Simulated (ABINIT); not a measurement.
# Beyond one shot: AlAs (F-43m)

Aim: iterate the self-energy on AlAs (F-43m) and follow the gap from cycle to cycle.

Main program and level: ABINIT 10.8.3; LDA and many-body steps on it, plane waves.

**Experimental background.**

- Gap 3.018 eV: lowest direct gap at Gamma; earlier measurement quoted from literature, technique not stated; 300 K; bulk crystal (pure AlAs, literature value used as model input) (quoted in “Simultaneous Measurement of Mid-Infrared Refractive Indices in Thin-Film Heterostructures: Methodology and Results for GaAs/AlGaAs”, 2023, arxiv:2301.08293).

This is a report of a sequence of runs, with most program output left out.

## (1) Set-up

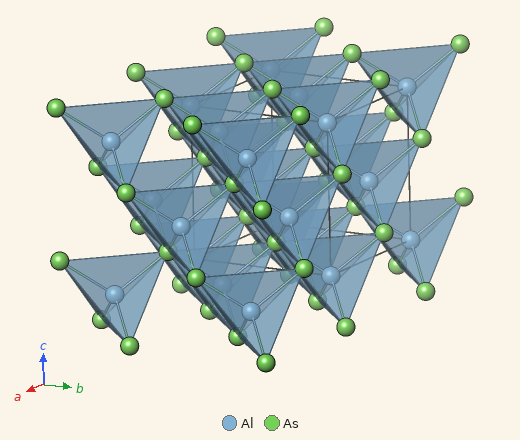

The cell as given, slightly off an axis (aluminium light blue, arsenic green). 2×1×1 cells are drawn. This picture shows the conventional cell, with its axes. Some periodic images of atoms are drawn too.

The cell and positions come from the Crystallography Open Database and are kept as given unless a step says otherwise.

## (2) Empty states on the mesh, 4×4×4 mesh, 239 bands

This step: ABINIT 10.8.3; DFT, LDA, plane waves, norm-conserving pseudopotentials.

The sums over transitions need many empty states on a uniform mesh; this step solves for them.

File run.abi:

```
acell 3*1.0 Angstrom
rprim 
  0.000000000000 2.830400000000 2.830400000000
  2.830400000000 0.000000000000 2.830400000000
  2.830400000000 2.830400000000 -0.000000000000
ntypat 2
znucl 13 33
natom 2
typat 1 2
xred 
  0.000000000000 0.000000000000 0.000000000000
  0.250000000000 0.250000000000 0.250000000000
pp_dirpath "pseudos"
pseudos "Al.upf, As.upf"
ecut 44
ngkpt 4 4 4
nshiftk 1
shiftk 0 0 0
kptopt 1
chksymbreak 0
irdden 1
istwfk *1
nband 239
prtvol 0
optdriver 6
gwr_task "HDIAGO"
paral_kgb 0
occopt 1
indata_prefix "in"
outdata_prefix "out"
tmpdata_prefix "tmp"
```

The run is started by

```sh
OMP_NUM_THREADS=1 mpirun -n 4 abinit run.abi > log
```

Run time: 1.9 min. Hardware: 4 MPI ranks of Arm Neoverse V1, shared host; peak memory 4.2 GiB; 7.4 min of CPU time.

This step gave:

```yaml
gap: 1.346 eV
k_of_the_valence_top: 0, 0, 0
k_of_the_conduction_bottom: 0.5, 0.5, 0
least_direct_gap: 1.833 eV
k_points_computed: 8
lowest_point_of_the_top_converged_band_above_the_valence_top: 153.2469 eV
```

On this mesh the gap is 1.346 eV.

The density comes from a self-consistent run that is not shown.

## (3) Screening, 4×4×4 mesh, 231 bands, screening to 244.9 eV

The RPA dielectric matrix is built and inverted for each q.

This step: RPA screening on LDA, plane waves, norm-conserving pseudopotentials.

Changes to run.abi since step 2:

```diff
@@ -20,10 +20,11 @@
 chksymbreak 0
-irdden 1
 istwfk *1
-nband 239
-prtvol 0
-optdriver 6
-gwr_task "HDIAGO"
-paral_kgb 0
 occopt 1
+irdwfk 1
+optdriver 3
+nband 231
+ecuteps 9
+inclvkb 2
+awtr 1
+symchi 1
 indata_prefix "in"
```

It took 2.6 min on 4 MPI ranks; peak memory 2.1 GiB.

This step gave:

```yaml
eps_infinity_with_local_fields_on_this_mesh_along_the_program_s_q_direction: 15.78
the_same_without_local_fields: 17.64
plasma_frequency: 28.12 eV
plane_waves_in_the_screening_matrix: 411
```

Local fields lower ε∞ by 11 %. On a Γ-centred mesh this coarse the value itself is usually too large, while a short band sum pulls it down.

## (4) G0W0

The self-energy is evaluated for the states that the input lists, and the levels follow from it, in one-shot runs by the linearised quasiparticle equation.

This step: G0W0 on LDA, plane waves, norm-conserving pseudopotentials.

Changes to run.abi since step 3:

```diff
@@ -23,8 +23,19 @@
 irdwfk 1
-optdriver 3
+optdriver 4
 nband 231
+gwcalctyp 0
+ecutsigx 44
+symsigma 1
+nkptgw 3
+kptgw 
+  0.0000000000 0.0000000000 0.0000000000
+  0.5000000000 0.5000000000 0.0000000000
+  0.5000000000 0.0000000000 0.0000000000
+bdgw 
+  11 17
+  12 15
+  12 16
 ecuteps 9
-inclvkb 2
-awtr 1
-symchi 1
+irdscr 1
+ppmodel 1
 indata_prefix "in"
```

Run time: 86 s. Hardware: 4 MPI ranks; peak memory 2.2 GiB.

This step gave:

```
G0W0 gap on the points computed              : 1.887 eV
starting gap on the mesh                     : 1.346 eV
k of the valence top                         : 0, 0, 0
k of the conduction bottom                   : 0.5, 0.5, 0
Z at the valence top                         : 0.784
Z at the conduction bottom                   : 0.802
least direct G0W0 gap on the computed points : 2.666 eV
```

The gap on the mesh goes from 1.35 eV to 1.89 eV, a correction of +0.54 eV.

## (5) evGW0, cycle 1

This step: evGW0 on LDA, plane waves, norm-conserving pseudopotentials.

Changes to run.abi since step 4:

```diff
@@ -25,14 +25,24 @@
 nband 231
-gwcalctyp 0
+gwcalctyp 10
 ecutsigx 44
 symsigma 1
-nkptgw 3
+nkptgw 8
 kptgw 
   0.0000000000 0.0000000000 0.0000000000
+  0.2500000000 0.0000000000 0.0000000000
+  0.5000000000 0.0000000000 0.0000000000
+  0.2500000000 0.2500000000 0.0000000000
+  0.5000000000 0.2500000000 0.0000000000
+  -0.2500000000 0.2500000000 0.0000000000
   0.5000000000 0.5000000000 0.0000000000
-  0.5000000000 0.0000000000 0.0000000000
+  -0.2500000000 0.5000000000 0.2500000000
 bdgw 
   11 17
-  12 15
-  12 16
+  11 17
+  11 17
+  11 17
+  11 17
+  11 17
+  11 17
+  11 17
 ecuteps 9
```

Run time: 8.7 min. Hardware: 4 MPI ranks; peak memory 2.3 GiB; 35 min of CPU time.

This step gave:

```yaml
quasiparticle_gap_on_the_mesh: 2.035 eV
gap_of_the_density_functional_on_the_mesh: 1.346 eV
k_of_the_valence_top: 0, 0, 0
k_of_the_conduction_bottom: 0.5, 0.5, 0
z_at_the_valence_top: 0.784
z_at_the_conduction_bottom: 0.802
least_direct_quasiparticle_gap_on_the_computed_points: 2.892 eV
```

Against G0W0 in ABINIT (4×4×4 mesh, 231 bands, screening to 244.9 eV, Godby-Needs plasmon pole), the gap moves by +0.148 eV. This first cycle still uses the starting levels; it takes the full correction, at all points of the mesh, and its linearised value is 1.887 eV.

## (6) evGW0, cycle 2

The corrected levels of the last cycle go back in.

Changes to run.abi since step 5:

```diff
@@ -50,2 +50,3 @@
 ppmodel 1
+irdqps 1
 indata_prefix "in"
```

It took 8.7 min on 4 MPI ranks; peak memory 2.3 GiB; 35 min of CPU time.

This step gave:

```yaml
quasiparticle_gap_on_the_mesh: 1.970 eV
gap_of_the_density_functional_on_the_mesh: 1.346 eV
k_of_the_valence_top: 0, 0, 0
k_of_the_conduction_bottom: 0.5, 0.5, 0
least_direct_quasiparticle_gap_on_the_computed_points: 2.763 eV
```

Against the cycle before, the gap moves by −0.065 eV.

## (7) evGW0, cycle 3

run.abi is that of step 6.

Run time: 8.7 min. Hardware: 4 MPI ranks; peak memory 2.3 GiB; 35 min of CPU time.

This step gave:

```
quasiparticle gap on the mesh                         : 1.974 eV
gap of the density functional on the mesh             : 1.346 eV
k of the valence top                                  : 0, 0, 0
k of the conduction bottom                            : 0.5, 0.5, 0
least direct quasiparticle gap on the computed points : 2.778 eV
```

Against the cycle before, the gap moves by +0.004 eV.

## (8) Screening, 4×4×4 mesh, 231 bands, screening to 244.9 eV

This step: RPA screening on LDA, plane waves, norm-conserving pseudopotentials.

File run.abi:

```
acell 3*1.0 Angstrom
rprim 
  0.000000000000 2.830400000000 2.830400000000
  2.830400000000 0.000000000000 2.830400000000
  2.830400000000 2.830400000000 -0.000000000000
ntypat 2
znucl 13 33
natom 2
typat 1 2
xred 
  0.000000000000 0.000000000000 0.000000000000
  0.250000000000 0.250000000000 0.250000000000
pp_dirpath "pseudos"
pseudos "Al.upf, As.upf"
ecut 44
ngkpt 4 4 4
nshiftk 1
shiftk 0 0 0
kptopt 1
chksymbreak 0
istwfk *1
occopt 1
irdwfk 1
optdriver 3
nband 231
ecuteps 9
inclvkb 2
awtr 1
symchi 1
gwcalctyp 10
mbpt_sciss 0.875 eV
nqptdm 1
qptdm 
  0 0 0
indata_prefix "in"
outdata_prefix "out"
tmpdata_prefix "tmp"
```

It took 19 s on 4 MPI ranks; peak memory 2.1 GiB; 74 s of CPU time.

Numbers from this step:

| Item | Value |
| --- | --- |
| ε∞ with local fields, on this mesh, along the program's q direction | 12.80 |
| the same without local fields | 14.16 |
| plasma frequency | 28.12 eV |
| plane waves in the screening matrix | 411 |

This screening uses the functional's bands under a rigid shift, the mean opening of the cycle before.

## (9) Screening, 4×4×4 mesh, 231 bands, screening to 244.9 eV

This step: RPA screening on LDA from quasiparticle energies, plane waves, norm-conserving pseudopotentials.

Changes to run.abi since step 8:

```diff
@@ -29,7 +29,13 @@
 symchi 1
+irdqps 1
 gwcalctyp 10
-mbpt_sciss 0.875 eV
-nqptdm 1
+nqptdm 7
 qptdm 
-  0 0 0
+  0.2500000000 0.0000000000 0.0000000000
+  0.5000000000 0.0000000000 0.0000000000
+  0.2500000000 0.2500000000 0.0000000000
+  0.5000000000 0.2500000000 0.0000000000
+  -0.2500000000 0.2500000000 0.0000000000
+  0.5000000000 0.5000000000 0.0000000000
+  -0.2500000000 0.5000000000 0.2500000000
 indata_prefix "in"
```

File mrgscr.stdin:

```
2
merged
q0_SCR
out_SCR
1
```

The run is started by

```sh
OMP_NUM_THREADS=1 mpirun -n 4 abinit run.abi > log; mrgscr < mrgscr.stdin
```

Wall time 2.4 min (4 MPI ranks); peak memory 2 GiB; 9.6 min of CPU time.

Numbers from this step:

| Property | Result |
| --- | --- |
| plasma frequency | 28.12 eV |
| plane waves in the screening matrix | 411 |

This screening reads the quasiparticle levels of the cycle before.

## (10) evGW, cycle 1

This step: evGW on LDA, plane waves, norm-conserving pseudopotentials.

Changes to run.abi since step 9:

```diff
@@ -23,12 +23,10 @@
 irdwfk 1
-optdriver 3
+optdriver 4
 nband 231
-ecuteps 9
-inclvkb 2
-awtr 1
-symchi 1
-irdqps 1
 gwcalctyp 10
-nqptdm 7
-qptdm 
+ecutsigx 44
+symsigma 1
+nkptgw 8
+kptgw 
+  0.0000000000 0.0000000000 0.0000000000
   0.2500000000 0.0000000000 0.0000000000
@@ -40,2 +38,15 @@
   -0.2500000000 0.5000000000 0.2500000000
+bdgw 
+  11 17
+  11 17
+  11 17
+  11 17
+  11 17
+  11 17
+  11 17
+  11 17
+ecuteps 9
+irdscr 1
+ppmodel 1
+irdqps 1
 indata_prefix "in"
```

The run is started by

```sh
OMP_NUM_THREADS=1 mpirun -n 4 abinit run.abi > log
```

Elapsed: 8.7 min, on 4 MPI ranks; peak memory 2.3 GiB.

This step gave:

* quasiparticle gap on the mesh: 2.100 eV
* gap of the density functional on the mesh: 1.346 eV
* k of the valence top: 0, 0, 0
* k of the conduction bottom: 0.5, 0.5, 0
* least direct quasiparticle gap on the computed points: 2.901 eV

Against G0W0 in ABINIT (4×4×4 mesh, 231 bands, screening to 244.9 eV, Godby-Needs plasmon pole), the gap moves by +0.213 eV.

## (11) Screening, 4×4×4 mesh, 231 bands, screening to 244.9 eV

This step: RPA screening on LDA, plane waves, norm-conserving pseudopotentials.

File run.abi:

```
acell 3*1.0 Angstrom
rprim 
  0.000000000000 2.830400000000 2.830400000000
  2.830400000000 0.000000000000 2.830400000000
  2.830400000000 2.830400000000 -0.000000000000
ntypat 2
znucl 13 33
natom 2
typat 1 2
xred 
  0.000000000000 0.000000000000 0.000000000000
  0.250000000000 0.250000000000 0.250000000000
pp_dirpath "pseudos"
pseudos "Al.upf, As.upf"
ecut 44
ngkpt 4 4 4
nshiftk 1
shiftk 0 0 0
kptopt 1
chksymbreak 0
istwfk *1
occopt 1
irdwfk 1
optdriver 3
nband 231
ecuteps 9
inclvkb 2
awtr 1
symchi 1
gwcalctyp 10
mbpt_sciss 1.016 eV
nqptdm 1
qptdm 
  0 0 0
indata_prefix "in"
outdata_prefix "out"
tmpdata_prefix "tmp"
```

Wall time 19 s (4 MPI ranks); peak memory 2.1 GiB; 75 s of CPU time.

Numbers from this step:

| Quantity | Value |
| --- | --- |
| ε∞ with local fields, on this mesh, along the program's q direction | 12.44 |
| the same without local fields | 13.75 |
| plasma frequency | 28.12 eV |
| plane waves in the screening matrix | 411 |

This screening uses the functional's bands under a rigid shift, the mean opening of the cycle before.

## (12) Screening, 4×4×4 mesh, 231 bands, screening to 244.9 eV

This step: RPA screening on LDA from quasiparticle energies, plane waves, norm-conserving pseudopotentials.

Changes to run.abi since step 11:

```diff
@@ -29,7 +29,13 @@
 symchi 1
+irdqps 1
 gwcalctyp 10
-mbpt_sciss 1.016 eV
-nqptdm 1
+nqptdm 7
 qptdm 
-  0 0 0
+  0.2500000000 0.0000000000 0.0000000000
+  0.5000000000 0.0000000000 0.0000000000
+  0.2500000000 0.2500000000 0.0000000000
+  0.5000000000 0.2500000000 0.0000000000
+  -0.2500000000 0.2500000000 0.0000000000
+  0.5000000000 0.5000000000 0.0000000000
+  -0.2500000000 0.5000000000 0.2500000000
 indata_prefix "in"
```

mrgscr.stdin is that of step 9.

The run is started by

```sh
OMP_NUM_THREADS=1 mpirun -n 4 abinit run.abi > log; mrgscr < mrgscr.stdin
```

Elapsed: 2.4 min, on 4 MPI ranks; peak memory 2 GiB.

Numbers from this step:

```yaml
plasma_frequency: 28.12 eV
plane_waves_in_the_screening_matrix: 411
```

This screening reads the quasiparticle levels of the cycle before.

## (13) evGW, cycle 2

This step: evGW on LDA, plane waves, norm-conserving pseudopotentials.

Changes to run.abi since step 12:

```diff
@@ -23,12 +23,10 @@
 irdwfk 1
-optdriver 3
+optdriver 4
 nband 231
-ecuteps 9
-inclvkb 2
-awtr 1
-symchi 1
-irdqps 1
 gwcalctyp 10
-nqptdm 7
-qptdm 
+ecutsigx 44
+symsigma 1
+nkptgw 8
+kptgw 
+  0.0000000000 0.0000000000 0.0000000000
   0.2500000000 0.0000000000 0.0000000000
@@ -40,2 +38,15 @@
   -0.2500000000 0.5000000000 0.2500000000
+bdgw 
+  11 17
+  11 17
+  11 17
+  11 17
+  11 17
+  11 17
+  11 17
+  11 17
+ecuteps 9
+irdscr 1
+ppmodel 1
+irdqps 1
 indata_prefix "in"
```

The run is started by

```sh
OMP_NUM_THREADS=1 mpirun -n 4 abinit run.abi > log
```

The job ended after 8.7 min (4 MPI ranks; peak memory 2.3 GiB).

This step gave:

```yaml
quasiparticle_gap_on_the_mesh: 2.109 eV
gap_of_the_density_functional_on_the_mesh: 1.346 eV
k_of_the_valence_top: 0, 0, 0
k_of_the_conduction_bottom: 0.5, 0.5, 0
least_direct_quasiparticle_gap_on_the_computed_points: 2.909 eV
```

Against the cycle before, the gap moves by +0.009 eV.

## (14) Side by side

Times are wall times on 4 MPI ranks of Arm Neoverse V1, shared host, good to a factor of about two. A run's time includes the screening step that it read.

```
           run   mesh  bands  screening cutoff (eV)  DFT gap (eV)  gap on the mesh (eV)  direct (eV)  ε∞ used     time
          G0W0  4×4×4    231                  244.9         1.346                 1.887        2.666    15.78  4.1 min
evGW0, cycle 1  4×4×4    231                  244.9         1.346                 2.035        2.892    15.78   11 min
evGW0, cycle 2  4×4×4    231                  244.9         1.346                 1.970        2.763    15.78   11 min
evGW0, cycle 3  4×4×4    231                  244.9         1.346                 1.974        2.778    15.78   11 min
 evGW, cycle 1  4×4×4    231                  244.9         1.346                 2.100        2.901    12.80   11 min
 evGW, cycle 2  4×4×4    231                  244.9         1.346                 2.109        2.909    12.44   11 min
```

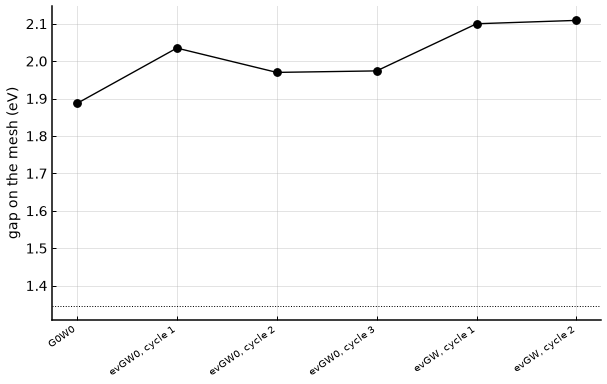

The gap through the cycles; the dotted line is the starting gap.

## (15) What came out

| Item | Value |
| --- | --- |
| G0W0 | 1.887 eV |
| evGW0, cycle 1 | 2.035 eV |
| evGW0, cycle 2 | 1.970 eV |
| evGW0, cycle 3 | 1.974 eV |
| evGW, cycle 1 | 2.100 eV |
| evGW, cycle 2 | 2.109 eV |
| known limits | not at the basis limit; no spin-orbit coupling; coarse k mesh |

In words: Only the bands that the input lists are updated; the others, empty or deep, keep the functional's energies or take a rigid shift. The evGW loop starts from the last levels of evGW0, so its cycles and time come on top of those. evGW0 ends at 1.97 eV, +0.09 eV from G0W0, after 3 cycles that took 26 min beside the first screening; the last moved the gap by 0.004 eV. evGW ends at 2.11 eV, +0.22 eV from G0W0, after 2 cycles that took 23 min beside the first screening; the last moved the gap by 0.009 eV. The first cycle of evGW0 takes the full correction, without the factor Z, so it overshoots the one-shot value. Against experiment, by evGW, cycle 2: the direct gap of 2.91 eV lies −0.11 eV from the measured 3.018 eV (direct, 300 K, quoted 2023). An exciton line or allowed optical edge lies below the quasiparticle gap by the binding energy; a forbidden edge can push the onset above it. These are gaps on the mesh, at modest bands and cutoff. The calculation has static nuclei and no excitons; a measured gap holds zero-point and thermal motion, which mostly lowers it. Bands and cutoff are finite, so the gap is not at the basis limit. The miss can reach some tenths of an eV and take either sign; the mesh is an error of its own. The 4×4×4 mesh is coarse for this cell, which bears on the long-range parts of exchange and screening. In the updated screening the q = 0 part is built from Kohn-Sham bands under a rigid shift, the other q from the quasiparticle levels. The many-body steps are scalar-relativistic: spin-orbit coupling is not in them.

[Paths, hosts, dates, memory and timing lines, banners, echoed tables and standing remarks are left out of the program output.]

[Logs are printed without paths, hosts, clocks, repeated set-up lines and the standing remarks that a program may print on its own settings, such as how far it seeks lower states.]

[Runs of the session that timed out or met a known fault of the program may be left out.]

[Hosts, paths, dates, database ids (printed as entryN), source tags and the programs' standing remarks are cut or masked in the printed files.]

[G0W0 gaps are taken among the corrected bands and points alone; a level outside them can change the order at an edge.]

[Where the unnamed code stands beside ABINIT at settings called matched, ABINIT's density can come from a denser mesh and the files from another edition; pairs whose starting gaps differed by over 0.03 eV were left out, so agreement reads better than it is.]
